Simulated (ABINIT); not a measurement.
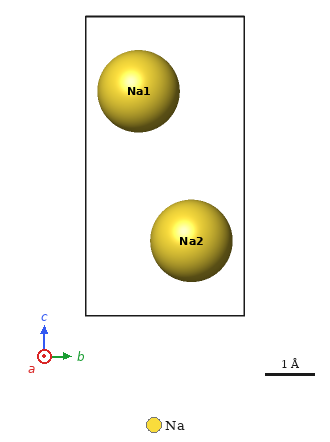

Fig. 1: The structure as given in the input (spheres-only view of the cell of the calculation, along the a axis; atoms are numbered from 1 in the order of the input). An atom can appear more than once, as a periodic image.

# Phonon calculation of Na (part 1 of 2)

System: Na (P6₃/mmc, 2 atoms in the cell).
Method: Kohn-Sham DFT of a periodic cell, LDA, PseudoDojo NC SR LDA v0.4.1 standard, no spin polarisation (ABINIT 10.8.3).

The structure derives from an entry of the Crystallography Open Database.

Log
```
.Version 10.8.3 of ABINIT
 DATASET    1 : space group P6_3/m m c (#194); Bravais hP (primitive hexag.)
================================================================================
 Values of the parameters that define the memory need for DATASET  1.
     intxc =       0    ionmov =       0      iscf =       7    lmnmax =       4
     lnmax =       4     mgfft =      72  mpssoang =       2    mqgrid =    3311
     natom =       2  nloc_mem =       1    nspden =       1   nspinor =       1
    nsppol =       1      nsym =      24    n1xccc =       0    ntypat =       1
    occopt =       4   xclevel =       1
       mpw =        6202          nfft =      145800          nkpt =          56
================================================================================
================================================================================

 DATASET    2 : space group P6_3/m m c (#194); Bravais hP (primitive hexag.)
================================================================================
 Values of the parameters that define the memory need for DATASET  2 (RF).
     intxc =       0      iscf =       7    lmnmax =       4     lnmax =       4
     mgfft =      72  mpssoang =       2    mqgrid =    3311     natom =       2
  nloc_mem =       1    nspden =       1   nspinor =       1    nsppol =       1
      nsym =      24    n1xccc =       0    ntypat =       1    occopt =       4
   xclevel =       1
      nfft =      145800          nkpt =         304
================================================================================
================================================================================

--------------------------------------------------------------------------------
------------- Echo of variables that govern the present computation ------------
--------------------------------------------------------------------------------
 -outvars: echo values of preprocessed input variables --------
            acell      1.0000000000E+00  1.0000000000E+00  1.0000000000E+00 Bohr
              amu      2.29897680E+01
             ecut      4.00000000E+01 Hartree
           getwfk1          0
           getwfk2          1
                       outvar_i_n : Printing only first  50 k-points.
              ixc           7
           jdtset        1    2
                       outvar_i_n : Printing only first  50 k-points.
           kptopt1          1
           kptopt2          2
         kptrlatt       10    0    0      0   10    0      0    0    6
          kptrlen      6.97762474E+01
            natom           2
            nband1         17
            nband2         17
           nbdbuf1          4
           nbdbuf2          2
           ndtset           2
            ngfft          45      45      72
             nkpt1         56
             nkpt2        304
            nline1          6
            nline2          4
             nqpt1          0
             nqpt2          1
            nstep          80
             nsym          24
           ntypat           1
                       prtocc : prtvol=0, do not print more k-points.
                       prtocc : prtvol=0, do not print more k-points.
           occopt           4
        optdriver1          0
        optdriver2          1
           prtden           0
        prtebands           0
           prteig           0
            prtwf1          1
            prtwf2          0
           rfphon1          0
           rfphon2          1
            rprim      7.1185983115E+00  0.0000000000E+00  0.0000000000E+00
                      -3.5592991557E+00  6.1648869771E+00  0.0000000000E+00
                       0.0000000000E+00  0.0000000000E+00  1.1629374571E+01
          spgroup         194
           tolvrs1     1.00000000E-15
           tolvrs2     1.00000000E-10
           tolwfr1     1.00000000E-14
           tolwfr2     0.00000000E+00
           tsmear      3.67493222E-03 Hartree
            typat      1  1
                       outvars : Printing only first  50 k-points.
           xangst      1.8834999987E+00  1.0874392313E+00  4.6154999969E+00
                       1.7639328775E-11  2.1748784626E+00  1.5384999990E+00
            xcart      3.5592991558E+00  2.0549623257E+00  8.7220309282E+00
                       3.3333500430E-11  4.1099246514E+00  2.9073436427E+00
             xred      6.6666666667E-01  3.3333333333E-01  7.5000000000E-01
                       3.3333333333E-01  6.6666666667E-01  2.5000000000E-01
            znucl       11.00000

================================================================================

 chkinp: Checking input parameters for consistency, jdtset=   1.

 chkinp: Checking input parameters for consistency, jdtset=   2.

================================================================================
== DATASET  1 ==================================================================

--- !DatasetInfo
iteration_state: {dtset: 1, }
dimensions: {natom: 2, nkpt: 56, mband: 17, nsppol: 1, nspinor: 1, nspden: 1, mpw: 6202, }
cutoff_energies: {ecut:  40.0, pawecutdg:  -1.0, }
electrons: {nelect:   1.80000000E+01, charge:   0.00000000E+00, occopt:   4.00000000E+00, tsmear:   3.67493222E-03, }
meta: {optdriver: 0, ionmov: 0, optcell: 0, iscf: 7, paral_kgb: 0, }
...

 Exchange-correlation functional for the present dataset will be:
  LDA: Perdew-Wang 92 LSD fit to Ceperley-Alder data - ixc=7
  J.P.Perdew and Y.Wang, PRB 45, 13244 (1992)

 Real(R)+Recip(G) space primitive vectors, cartesian coordinates (Bohr,Bohr^-1):
 R(1)=  7.1185983  0.0000000  0.0000000  G(1)=  0.1404771  0.0811045  0.0000000
 R(2)= -3.5592992  6.1648870  0.0000000  G(2)=  0.0000000  0.1622090  0.0000000
 R(3)=  0.0000000  0.0000000 11.6293746  G(3)=  0.0000000  0.0000000  0.0859891
 Unit cell volume ucvol=  5.1035922E+02 bohr^3
 Angles (23,13,12)=  9.00000000E+01  9.00000000E+01  1.20000000E+02 degrees

 getcut: wavevector=  0.0000  0.0000  0.0000  ngfft=  45  45  72
         ecut(hartree)=     40.000   => boxcut(ratio)=   2.17102

--- Pseudopotential description ------------------------------------------------
- pspini: atom type   1  psp file is ./Na.upf
  11.00000   9.00000  180309                  znucl, zion, pspdat
12 -1012 1 -1 1968                            pspcod,pspxc,lmax,lloc,mmax
     nproj     2     2

   3.37451516E+02                                ecore*ucvol(ha*bohr**3)
--------------------------------------------------------------------------------

================================================================================

--- !BeginCycle
iteration_state: {dtset: 1, }
solver: {iscf: 7, nstep: 80, nline: 6, wfoptalg: 0, }
tolerances: {tolwfr: 1.00E-14, tolvrs: 1.00E-15, }
...

     iter   Etot(hartree)      deltaE(h)  residm     vres2
 ETOT  1  -91.205881244753    -9.121E+01 5.926E-02 1.048E+00
 ETOT  2  -91.227796481386    -2.192E-02 2.751E-07 3.136E-02
 ETOT  3  -91.227798001413    -1.520E-06 1.259E-07 2.289E-03
 ETOT  4  -91.227798697591    -6.962E-07 2.607E-08 3.971E-04
 ETOT  5  -91.227798774661    -7.707E-08 1.546E-09 9.160E-06
 ETOT  6  -91.227798775012    -3.509E-10 2.855E-11 4.015E-07
 ETOT  7  -91.227798775026    -1.356E-11 2.057E-12 1.248E-08
 ETOT  8  -91.227798775026    -4.263E-14 5.690E-14 1.432E-10
 ETOT  9  -91.227798775026    -1.563E-13 6.248E-15 4.299E-12
 ETOT 10  -91.227798775024     2.146E-12 6.400E-15 9.578E-14
 ETOT 11  -91.227798775022     1.592E-12 6.401E-15 4.043E-15
 ETOT 12  -91.227798775020     2.089E-12 6.402E-15 3.317E-16

 At SCF step   12  max residual=  6.40E-15 < tolwfr=  1.00E-14 AND vres2   =  3.32E-16 < tolvrs=  1.00E-15 =>converged.

 Cartesian components of stress tensor (hartree/bohr^3)
  sigma(1 1)=  2.95696103E-05  sigma(3 2)=  0.00000000E+00
  sigma(2 2)=  2.95696103E-05  sigma(3 1)=  0.00000000E+00
  sigma(3 3)=  4.12822149E-05  sigma(2 1)= -1.07475181E-14

--- !ResultsGS
iteration_state: {dtset: 1, }
comment   : Summary of ground state results
lattice_vectors:
- [  7.1185983,   0.0000000,   0.0000000, ]
- [ -3.5592992,   6.1648870,   0.0000000, ]
- [  0.0000000,   0.0000000,  11.6293746, ]
lattice_lengths: [   7.11860,    7.11860,   11.62937, ]
lattice_angles: [ 90.000,  90.000, 120.000, ] # degrees, (23, 13, 12)
lattice_volume:   5.1035922E+02
convergence: {deltae:  2.089E-12, res2:  3.317E-16, residm:  6.402E-15, diffor: null, }
etotal    :  -9.12277988E+01
entropy   :   0.00000000E+00
fermie    :   1.35043167E-02
cartesian_stress_tensor: # hartree/bohr^3
- [  2.95696103E-05,  -1.07475181E-14,   0.00000000E+00, ]
- [ -1.07475181E-14,   2.95696103E-05,   0.00000000E+00, ]
- [  0.00000000E+00,   0.00000000E+00,   4.12822149E-05, ]
pressure_GPa:  -9.8483E-01
xred      :
- [  6.6667E-01,   3.3333E-01,   7.5000E-01, Na]
- [  3.3333E-01,   6.6667E-01,   2.5000E-01, Na]
cartesian_forces: # hartree/bohr
- [  1.18204680E-30,   1.97911960E-29,   9.04446352E-32, ]
- [ -1.18204680E-30,  -1.97911960E-29,  -9.04446352E-32, ]
force_length_stats: {min:   1.98266703E-29, max:   1.98266703E-29, mean:   1.98266703E-29, }
...

 Integrated electronic density in atomic spheres:
 ------------------------------------------------
 Atom  Sphere_radius  Integrated_density
    1        2.00000          7.94371887
    2        2.00000          7.94371887
================================================================================

 ----iterations are completed or convergence reached----

 Mean square residual over all n,k,spin=   13.440E-16; max=  64.016E-16
 reduced coordinates (array xred) for    2 atoms
       0.666666666667      0.333333333333      0.750000000000
       0.333333333333      0.666666666667      0.250000000000
 rms dE/dt=  7.1073E-29; max dE/dt=  1.5146E-28; dE/dt below (all hartree)
    1       0.000000000000     -0.000000000000      0.000000000000
    2       0.000000000000      0.000000000000      0.000000000000

 cartesian coordinates (angstrom) at end:
    1      1.88349999874022     1.08743923128694     4.61549999685014
    2      0.00000000001764     2.17487846257387     1.53849999895005

 cartesian forces (hartree/bohr) at end:
    1      0.00000000000000     0.00000000000000     0.00000000000000
    2     -0.00000000000000    -0.00000000000000    -0.00000000000000
 frms,max,avg= 1.1446933E-29 1.9791196E-29   0.000E+00  0.000E+00  0.000E+00 h/b

 cartesian forces (eV/Angstrom) at end:
    1      0.00000000000000     0.00000000000000     0.00000000000000
    2     -0.00000000000000    -0.00000000000000    -0.00000000000000
 frms,max,avg= 5.8862498E-28 1.0177042E-27   0.000E+00  0.000E+00  0.000E+00 e/A
 length scales=  1.000000000000  1.000000000000  1.000000000000 bohr
              =  0.529177210544  0.529177210544  0.529177210544 angstroms
 Fermi (or HOMO) energy (hartree) =   0.01350   Average Vxc (hartree)=  -0.24334
 Eigenvalues (hartree) for nkpt=  56  k points:
 kpt#   1, nband= 17, wtk=  0.00167, kpt=  0.0000  0.0000  0.0000 (reduced coord)
  -1.91331   -1.91325   -0.90354   -0.90249   -0.90249   -0.90233   -0.90232   -0.90232
  -0.10331    0.03694    0.04857    0.37838    0.37838    0.38783    0.38783    0.39792
   0.43940
      occupation numbers for kpt#   1
   2.00000    2.00000    2.00000    2.00000    2.00000    2.00000    2.00000    2.00000
   2.00000    0.00000    0.00000    0.00000    0.00000    0.00000    0.00000    0.00000
   0.00000
 prteigrs : prtvol=0 or 1, do not print more k-points.

--- !EnergyTerms
iteration_state     : {dtset: 1, }
comment             : Components of total free energy in Hartree
kinetic             :  5.53824537351920E+01
hartree             :  4.06337463540960E+01
xc                  : -1.32868389895310E+01
Ewald energy        : -3.68829376263502E+01
psp_core            :  6.61203917668375E-01
local_psp           : -1.08064724268294E+02
non_local_psp       : -2.96707105823723E+01
internal            : -9.12278074595913E+01
'-kT*entropy'       :  8.68457119064198E-06
total_energy        : -9.12277987750202E+01
total_energy_eV     : -2.48243486883771E+03
band_energy         : -1.85495310910641E+01
...

 Cartesian components of stress tensor (hartree/bohr^3)
  sigma(1 1)=  2.95696103E-05  sigma(3 2)=  0.00000000E+00
  sigma(2 2)=  2.95696103E-05  sigma(3 1)=  0.00000000E+00
  sigma(3 3)=  4.12822149E-05  sigma(2 1)= -1.07475181E-14

-Cartesian components of stress tensor (GPa)         [Pressure= -9.8483E-01 GPa]
- sigma(1 1)=  8.69967970E-01  sigma(3 2)=  0.00000000E+00
- sigma(2 2)=  8.69967970E-01  sigma(3 1)=  0.00000000E+00
- sigma(3 3)=  1.21456469E+00  sigma(2 1)= -3.16202901E-10

================================================================================
== DATASET  2 ==================================================================

--- !DatasetInfo
iteration_state: {dtset: 2, }
dimensions: {natom: 2, nkpt: 304, mband: 17, nsppol: 1, nspinor: 1, nspden: 1, mpw: 6202, }
cutoff_energies: {ecut:  40.0, pawecutdg:  -1.0, }
electrons: {nelect:   1.80000000E+01, charge:   0.00000000E+00, occopt:   4.00000000E+00, tsmear:   3.67493222E-03, }
meta: {optdriver: 1, rfphon: 1, }
...

 mkfilename : getwfk/=0, take file _WFK from output of DATASET   1.
```

Timing: the LDA phonon run behind this took 3.8 min on 4 MPI ranks of Intel Xeon 6975P-C (Granite Rapids). The host was shared, so the time is rough.
